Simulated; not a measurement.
# GePt (Pnma): Migdal–Eliashberg transition temperature

Wanted: λ, ω_log and Tc of GePt (Pnma). The cell shown first is a relaxed one, from steps not shown here.

Calculated with an electronic-structure code; DFT PBE, scalar-relativistic, plane waves, PAW; PAW set soft_1.

Experimental background.

“Strong Electron-Phonon Coupling Superconductivity Induced by a Low-lying Phonon in IrGe” (2018, arxiv:1803.07238) quotes from earlier work for PtGe (bulk crystal): superconducting transition temperature (previously reported Tc) 0.4 K.

## 1. The cell after earlier relaxation steps

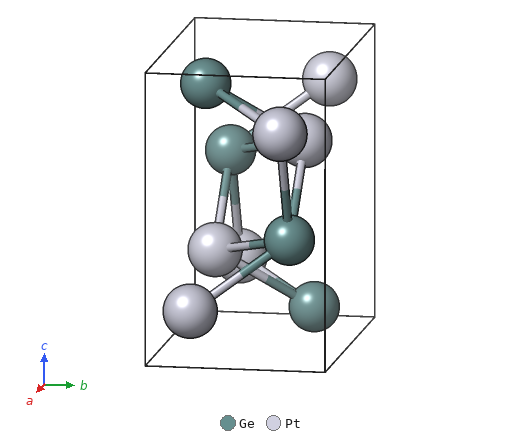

The starting structure, seen slightly off an axis (germanium teal, platinum light grey). Some periodic images of atoms are drawn too.

Coordinates:

```cif
data_structure
_symmetry_space_group_name_H-M 'Pnma'
_symmetry_Int_Tables_number 62
_cell_length_a 5.8106
_cell_length_b 3.7684
_cell_length_c 6.1629
_cell_angle_alpha 90.000
_cell_angle_beta 90.000
_cell_angle_gamma 90.000
_cell_volume 134.95
loop_
_atom_site_label
_atom_site_type_symbol
_atom_site_symmetry_multiplicity
_atom_site_Wyckoff_symbol
_atom_site_fract_x
_atom_site_fract_y
_atom_site_fract_z
_atom_site_occupancy
Ge1 Ge 4 c 0.18621 0.25000 0.58914 1
Pt1 Pt 4 c 0.99791 0.25000 0.19212 1
```

## 2. Resistivity: q 2×3×2, k 6×9×4, scattering 8×12×8

The run that gives the couplings also evaluates McMillan's and Allen and Dynes's formulas and, where asked, the Eliashberg equations, over a range of μ*.

Contents of input.yaml:

```yaml
crystal:
  lattice:
    - [5.8106294146, 0.0, 0.0]
    - [0.0, 3.7683646212, 0.0]
    - [0.0, 0.0, 6.1629490459]
  atoms:
    - { symbol: Ge, position: [0.1862134098, 0.25, 0.5891374101] }
    - { symbol: Ge, position: [0.3137865902, 0.75, 0.0891374101] }
    - { symbol: Ge, position: [0.6862134098, 0.25, 0.9108625899] }
    - { symbol: Ge, position: [0.8137865902, 0.75, 0.4108625899] }
    - { symbol: Pt, position: [0.9979138969, 0.25, 0.1921197429] }
    - { symbol: Pt, position: [0.5020861031, 0.75, 0.6921197429] }
    - { symbol: Pt, position: [0.4979138969, 0.25, 0.3078802571] }
    - { symbol: Pt, position: [0.0020861031, 0.75, 0.8078802571] }
kpoints:
  mp_grid: { grid: [6, 9, 4] }
hamiltonian:
  xc: pbe
  pseudopotentials: { kind: paw, paw: { folder: soft_1 } }
scf:
  occupations: { method: methfessel_paxton, width: 0.2 }
output:
  eigenvalues: true
phonons:
  method: dfpt
  qmesh: [2, 3, 2]
  temperatures: { t_max: 1000, t_step: 50 }
  qpath:
    path:
      - [[0.0, 0.0, 0.0], [0.5, 0.0, 0.0], [0.5, 0.5, 0.0], [0.0, 0.5, 0.0], [0.0, 0.0, 0.0], [0.0, 0.0, 0.5], [0.5, 0.0, 0.5], [0.5, 0.5, 0.5], [0.0, 0.5, 0.5], [0.0, 0.0, 0.5]]
      - [[0.5, 0.0, 0.0], [0.5, 0.0, 0.5]]
    npoints: 6
  electrical_resistivity:
    mesh: [8, 12, 8]
    temperatures: [20.0, 50.0, 80.0, 100.0, 150.0, 200.0, 273.0, 300.0, 400.0, 500.0, 600.0, 800.0]
  superconductivity: { mesh: [8, 12, 8] }
```

Run with:

```bash
$ dft run input.yaml --threads 16 --pin off --max-ram 92160MiB --backend cuda --events-out ev --progress --plain --runs-dir out --max-vram 78GiB
```

Numbers of over 12 decimals in the logs are rounded to 6 here.

Log:

```text
Warning: phonons: the dynamical matrix that this run interpolates holds no multipole term above the dipole-dipole one, and a site of this crystal is no centre of inversion, so its interpolated transverse optical and acoustic branches and sound speeds can stay off near Gamma, and the density of states and the thermodynamics with them. What a run solves at a wave vector of phonons.qpoints, Gamma apart, where the deck admits one, is free of this, and under fd what a larger phonons.supercell samples
Engine: dft, aarch64-unknown-linux-gnu
Pseudopotentials: kind: paw
Pseudopotential: Ge, paw, valence charge 14, recommended cutoff 420 eV (normal), soft_1/Ge.paw
Pseudopotential: Pt, paw, valence charge 18, recommended cutoff 420 eV (normal), soft_1/Pt.paw
Functional definition: PBE
  parameter kappa = 0.804
  parameter beta = 0.066725
  exchange = pbe_x(kappa = kappa, mu = beta*pi^2/3)
  correlation = pbe_c(beta = beta)
[...]
Crystal: 8 atoms, lattice volume = 134.947 Å³
Basis set: ecut = 420 eV, 2623 PW (Γ), exchange–correlation on 80×60×96 points (8 copies of the dense FFT grid, shifted against one another)
Bands: 77, of which v1, the nominal top of the filled ones, is band 64 counted from 1 (63 counted from 0)
Symmetry: 8 space group operations
k-points: 60 of 216
Non-local potential: Ge, projectors of the file, l = 0: 2, l = 1: 2, l = 2: 3, l = 3: 1
Non-local potential: Pt, projectors of the file, l = 0: 3, l = 1: 2, l = 2: 2, l = 3: 1
PAW form: soft (Blöchl's): semilocal exchange-correlation on the pseudo side does not see the compensation charge
PAW one-centre angular grid: Ge, 590 points (default); XC on 64 Gauss nodes
PAW one-centre angular grid: Pt, 590 points (default); XC on 64 Gauss nodes
Initial density: superposition of atomic densities (chi_scale 0.1, normalization cell, long waves kept (reshape's long-wave potential 0.00 eV rms))
Initial wavefunctions: pseudopotential atomic-orbital guess
[...]
Functional: x = pbe(κ = 0.804, μ = 0.219515), c = pbe(β = 0.066725)
SCF iter   1: F=—  HF=-67286.376314 eV  |F-HF|=—  |Δ(HF+E_count)|=         —  Δρ=1.01e-1  dr2=1.86e1  ethr=3.10e-3  ⟨swp⟩=4.9  Hψ=14332  notcnv=0
preconditioner: auto → Kerker (q_TF=auto, 2.704 Å⁻¹)  [metal: Δε(μ)=0.037 eV  Ē_g=17.355 eV  σ=0.200 eV  W_gap=0.15  n_scr=42 (ndim 8)  ℏωp=31.3 eV  f_vac=0.000  D(μ)=3.23/eV (n_scr^D=20)]
SCF iter   2: F=—  HF=-67283.511955 eV  |F-HF|=—  |Δ(HF+E_count)|=    2.86e0  S|Δr|=    0.00e0  Δρ=5.13e-2  dr2=4.94e0  ethr=3.10e-3  ⟨swp⟩=2.0  Hψ=6950  notcnv=0  defer=300
[...]
SCF iter  13: F=-67282.516963 eV  HF=-67282.516963 eV  |F-HF|=1.46e-11  |Δ(HF+E_count)|=  1.46e-11  S|Δr|=    0.00e0  Δρ=3.16e-8  dr2=1.99e-12  ethr=1.00e-12  ⟨swp⟩=10.8  Hψ=20670  notcnv=0
SCF 1 converged in 13 iterations: F = -67282.516963 eV  dr2 = 1.99e-12
  greatest PAW one-centre occupation: 1.000 electrons in one spin orbital (limit 2), on the Pt atom at site 7 (counted from 0), in its partial waves of l = 0
[...]
iter 1 solved again at ethr=5.85e-8 eV; its pass at ethr=3.10e-3 eV (dr2=7.48e-5 eV) is discarded
SCF iter   1: F=—  HF=-67282.516421 eV  |F-HF|=—  |Δ(HF+E_count)|=         —  Δρ=4.46e-7  dr2=1.93e-10  ethr=5.85e-8  ⟨swp⟩=3.3  Hψ=25618  notcnv=0
eigensolver tolerance schedule: the retry pair's looser diagonalisation over-reported the residual by 387167.15 of it (diagonalisation noise at an unbounded share of the residual, at the tolerance the schedule requests for it); recorded, not acted on — ethr = c·dr2/N_el stays at c = 1.0e-1
preconditioner: auto → Kerker (q_TF=auto, 2.704 Å⁻¹)  [metal: Δε(μ)=0.021 eV  Ē_g=17.124 eV  σ=0.200 eV  W_gap=0.09  n_scr=42 (ndim 8)  ℏωp=31.3 eV  f_vac=0.003  D(μ)=1.92/eV (n_scr^D=8)]
SCF iter   2: F=—  HF=-67282.516963 eV  |F-HF|=—  |Δ(HF+E_count)|=   5.42e-4  S|Δr|=    0.00e0  Δρ=2.05e-7  dr2=4.02e-11  ethr=1.00e-12  ⟨swp⟩=3.8  Hψ=12556  notcnv=0
[...]
SCF iter   4: F=-67282.516963 eV  HF=-67282.516963 eV  |F-HF|=1.46e-11  |Δ(HF+E_count)|=  4.37e-11  S|Δr|=    0.00e0  Δρ=7.97e-8  dr2=6.27e-12  ethr=1.00e-12  ⟨swp⟩=2.0  Hψ=8451  notcnv=0
SCF 2 converged in 4 iterations: F = -67282.516963 eV  dr2 = 6.27e-12
[...]
SCF 3 converged in 13 iterations: F = -67282.516963 eV  dr2 = 2.00e-12
[...]
SCF converged after 13 iterations
[...]
mean free path at 50 K (of a tensor a third of its trace): 89.9 nm by what each carries, 75.9 by the Fermi surface alone
  Hall coefficient in a weak field at 50 K (a third of the trace): 7.119e-11 m³/C (as a tensor it moves by 28.5 % between the two finest meshes); by each state's relaxation time: 5.034e-11 m³/C; by a constant relaxation time: 6.057e-11 m³/C
  mean free path at 80 K (of a tensor a third of its trace): 39.5 nm by what each carries, 34.8 by the Fermi surface alone
  Hall coefficient in a weak field at 80 K (a third of the trace): 7.060e-11 m³/C (as a tensor it moves by 26.3 % between the two finest meshes); by each state's relaxation time: 5.038e-11 m³/C; by a constant relaxation time: 5.988e-11 m³/C
  mean free path at 100 K (of a tensor a third of its trace): 28.8 nm by what each carries, 25.7 by the Fermi surface alone
  Hall coefficient in a weak field at 100 K (a third of the trace): 6.742e-11 m³/C (as a tensor it moves by 25.8 % between the two finest meshes); by each state's relaxation time: 4.826e-11 m³/C; by a constant relaxation time: 5.969e-11 m³/C
  mean free path at 150 K (of a tensor a third of its trace): 17.5 nm by what each carries, 15.7 by the Fermi surface alone
  Hall coefficient in a weak field at 150 K (a third of the trace): 6.244e-11 m³/C (as a tensor it moves by 25.4 % between the two finest meshes); by each state's relaxation time: 4.481e-11 m³/C; by a constant relaxation time: 5.962e-11 m³/C
  mean free path at 200 K (of a tensor a third of its trace): 12.6 nm by what each carries, 11.4 by the Fermi surface alone
  Hall coefficient in a weak field at 200 K (a third of the trace): 6.024e-11 m³/C (as a tensor it moves by 25.3 % between the two finest meshes); by each state's relaxation time: 4.330e-11 m³/C; by a constant relaxation time: 5.981e-11 m³/C
  mean free path at 273 K (of a tensor a third of its trace): 9.07 nm by what each carries, 8.21 by the Fermi surface alone
  Hall coefficient in a weak field at 273 K (a third of the trace): 5.895e-11 m³/C (as a tensor it moves by 25.2 % between the two finest meshes); by each state's relaxation time: 4.253e-11 m³/C; by a constant relaxation time: 6.032e-11 m³/C
  mean free path at 300 K (of a tensor a third of its trace): 8.22 nm by what each carries, 7.44 by the Fermi surface alone
  Hall coefficient in a weak field at 300 K (a third of the trace): 5.877e-11 m³/C (as a tensor it moves by 25.1 % between the two finest meshes); by each state's relaxation time: 4.249e-11 m³/C; by a constant relaxation time: 6.058e-11 m³/C
  mean free path at 400 K (of a tensor a third of its trace): 6.10 nm by what each carries, 5.53 by the Fermi surface alone
  Hall coefficient in a weak field at 400 K (a third of the trace): 5.884e-11 m³/C (as a tensor it moves by 24.7 % between the two finest meshes); by each state's relaxation time: 4.301e-11 m³/C; by a constant relaxation time: 6.178e-11 m³/C
  mean free path at 500 K (of a tensor a third of its trace): 4.85 nm by what each carries, 4.40 by the Fermi surface alone
  Hall coefficient in a weak field at 500 K (a third of the trace): 5.966e-11 m³/C (as a tensor it moves by 24.2 % between the two finest meshes); by each state's relaxation time: 4.421e-11 m³/C; by a constant relaxation time: 6.333e-11 m³/C
  mean free path at 600 K (of a tensor a third of its trace): 4.03 nm by what each carries, 3.65 by the Fermi surface alone
  Hall coefficient in a weak field at 600 K (a third of the trace): 6.087e-11 m³/C (as a tensor it moves by 23.7 % between the two finest meshes); by each state's relaxation time: 4.581e-11 m³/C; by a constant relaxation time: 6.515e-11 m³/C
  mean free path at 800 K (of a tensor a third of its trace): 3.00 nm by what each carries, 2.72 by the Fermi surface alone
  Hall coefficient in a weak field at 800 K (a third of the trace): 6.400e-11 m³/C (as a tensor it moves by 22.7 % between the two finest meshes); by each state's relaxation time: 4.961e-11 m³/C; by a constant relaxation time: 6.942e-11 m³/C
  the resistivity times a path that all electrons share, by the Fermi surface of the deck's mesh alone (a third of the trace): 1.845e-15 Ω·m²
  not converged in the mesh (λ; λ_tr; the resistivity at 20 K by 6.18 %; the resistivity at 50 K by 3.77 %; the resistivity at 80 K by 3.54 %; the resistivity at 100 K by 3.47 %; the resistivity at 150 K by 3.33 %; the resistivity at 200 K by 3.24 %; the resistivity at 273 K by 3.25 %; the resistivity at 300 K by 3.31 %; the resistivity at 400 K by 3.59 %; the resistivity at 500 K by 3.88 %; the resistivity at 600 K  [...]
  vibrations of 12 cells: unjudged by the run; compare a larger repeat
  the changes of the potential over all sites missed a rigid shift's by 0.00 % (the site terms' by 0.26 %)
  at the force constants' own smearing the fine mesh and the k-points of their solves give squared frequencies that differ by 14.9 % of the larger at the most, at (0, 0, 0)
--- Superconductivity: potentials and phonons of a 2×3×2 supercell ---
           mesh         λ    ħω_log (meV)  μ* declared at (meV)
         8×12×8    0.3787           9.992               12.310
          4×6×4    0.3450          10.058               12.407
  λ by the species' shares of the modes' patterns: Ge 0.0966, Pt 0.2822
  with the Fermi level up to 29.9 meV (the hardest mode) off, states and modes as they are: density of states 1.0640 to 1.0909 /eV of one spin and cell, λ 0.3717 to 0.3861
  transition temperature on the deck's mesh (K), isotropic and anisotropic, restricted to the Fermi surface (FSR) and over the full bandwidth (FBW), and the last with the density of states resolved in a narrower window:
        μ*   McMillan   Allen–Dynes      iso. FSR      iso. FBW    aniso. FSR    aniso. FBW  narrow window
      0.08      0.576         0.586         0.532         0.531         0.612         0.611          0.611
      0.10      0.351         0.356         0.317         0.316         0.382         0.382          0.382
      0.12      0.192         0.195         0.171         0.171         0.221         0.221          0.221
      0.13      0.135         0.137         0.120         0.120         0.163         0.163          0.163
      0.14      0.091         0.092    none_found    none_found         0.117         0.117          0.117
      0.16      0.035         0.036    none_found    none_found    none_found    none_found     none_found
      0.20      0.002         0.002    none_found    none_found    none_found    none_found     none_found
  none_found: no transition down to 0.1 K
  isotope coefficients −∂ln Tc/∂ln M under μ* = 0.13, the force constants as they are, of the isotropic transitions restricted to the Fermi surface and over the full bandwidth: Ge -0.024 and -0.024, Pt 0.211 and 0.210
  gaps at the Fermi level over the full bandwidth under μ* = 0.1, 0.095 K: 0.032 to 0.084 meV
  gaps at the Fermi level over the full bandwidth under μ* = 0.13, 0.041 K: 0.012 to 0.037 meV
  not converged in the mesh (λ, the transition temperature): between neighbouring meshes, the two finest first, λ moves by 8.90 % and the anisotropic transition temperature over the full bandwidth at μ* = 0.13 by (not known); converged means that the two finest part by at most 2.00 % and 5.00 %
  vibrations of 12 cells: unjudged by the run; compare a larger repeat
  the changes of the potential over all sites missed a rigid shift's by 0.00 % (the site terms' by 0.26 %)
  at the force constants' own smearing the fine mesh and the k-points of their solves give squared frequencies that differ by 14.9 % of the larger at the most, at (0, 0, 0)
```

Elapsed: 2.3 min, on 1 × NVIDIA GB200 with 16 threads of Arm Neoverse V2, shared host; peak memory 7.4 GiB; 17 min of CPU time.

Reading the cycles: dr2 is the Hartree energy of the density residual (eV), the measure of convergence; HF is the Harris–Foulkes estimate of the energy, which meets the free energy F at convergence.

Numbers from this step:

* volume per atom: 16.87 Å³/atom
* metallic on mesh: yes
* gap on the k-mesh: 0 eV
* zero point energy: 0.1958 eV/cell
* share of imaginary modes: 0
* highest frequency on the path or at a solved wavevector: 240.3 cm⁻¹
* Debye temperature (second moment): 269 K
* resistivity at 300 K: 25.58 μΩ cm, mean of the axes
* coupling constant λ: 0.3787
* density of states at the Fermi level: 1.075 states/eV a spin and cell
* log mean phonon energy ħω_log: 9.992 meV
* transport coupling constant λ_tr: 0.4616, 0.37, 0.3879 (xx, yy, zz)
* Drude plasma energy: 4.091, 4.834, 4.119 eV (xx, yy, zz)
* resistivity times mean free path: 19.16, 16.07, 20.12 × 10⁻¹⁶ Ω m² (xx, yy, zz)
* second-moment phonon energy ħω₂: 12.31 meV

An empty cell: under 1 mK by a formula, or no transition down to the floor of the Eliashberg search. Transition temperatures:

```tsv
μ*	McMillan Tc (K)	Allen–Dynes Tc (K)	isotropic Fermi-surface Tc (K)	isotropic full bandwidth Tc (K)	anisotropic Fermi-surface Tc (K)	anisotropic full bandwidth Tc (K)	anisotropic narrow window Tc (K)
0.08	0.576	0.586	0.532	0.531	0.612	0.611	0.611
0.1	0.351	0.356	0.317	0.316	0.382	0.382	0.382
0.12	0.192	0.195	0.171	0.171	0.221	0.221	0.221
0.13	0.135	0.137	0.12	0.12	0.163	0.163	0.163
0.14	0.0912	0.0923	-	-	0.117	0.117	0.117
0.16	0.0353	0.0357	-	-	-	-	-
0.2	0.00182	0.00183	-	-	-	-	-
```

[end of part 1 of 2]

[Logs are printed without paths, hosts, clocks, repeated set-up lines and the standing remarks that a program may print on its own settings, such as how far it seeks lower states.]

[Hosts, paths, dates, database ids (printed as entryN), source tags and the programs' standing remarks are cut or masked in the printed files.]
